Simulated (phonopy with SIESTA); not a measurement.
# Atomic motion in the optical modes of YB₆

YB₆, cubic, space group Pm3̄m (No. 221); a = 4.067 Å. The arrows show how the atoms move in two of the vibrations at the zone centre; half a period later all arrows turn round. Modes computed with LDA in SIESTA and phonopy from the forces in 1 × 1 × 1 supercells with displaced atoms (10 × 10 × 10 k-points for the unit cell).

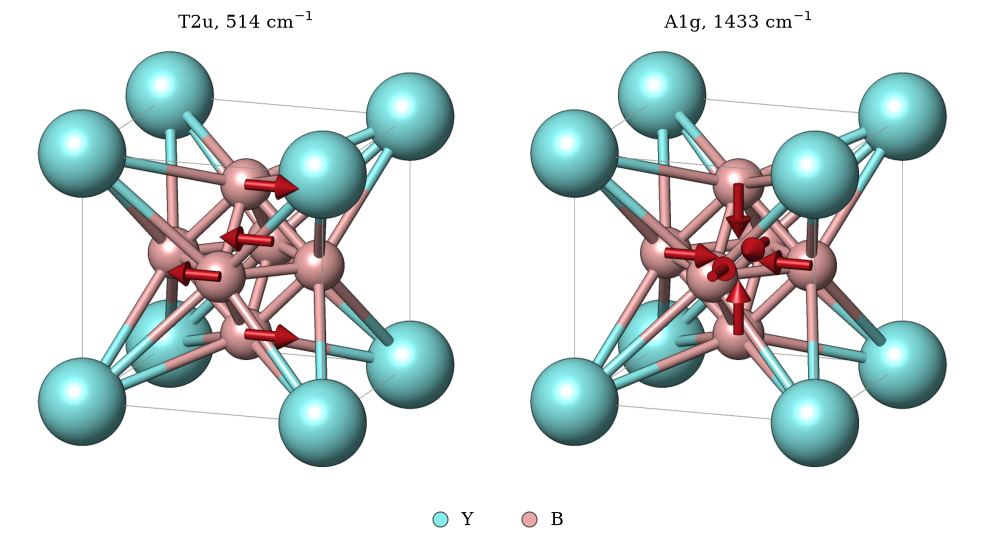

The T2u mode at 514 cm⁻¹ is threefold, so the motion can also point elsewhere; in it only B atoms move. The A1g mode at 1433 cm⁻¹: the Y atom stays at rest and the B atoms move.

Run time: 7.1 min on 4 threads of Intel Xeon Platinum 8559C (Emerald Rapids), shared host (SIESTA, forces on displaced supercells, LDA, YB6, 7 atoms, k-mesh 10×10×10, basis DZP, supercell 1×1×1).
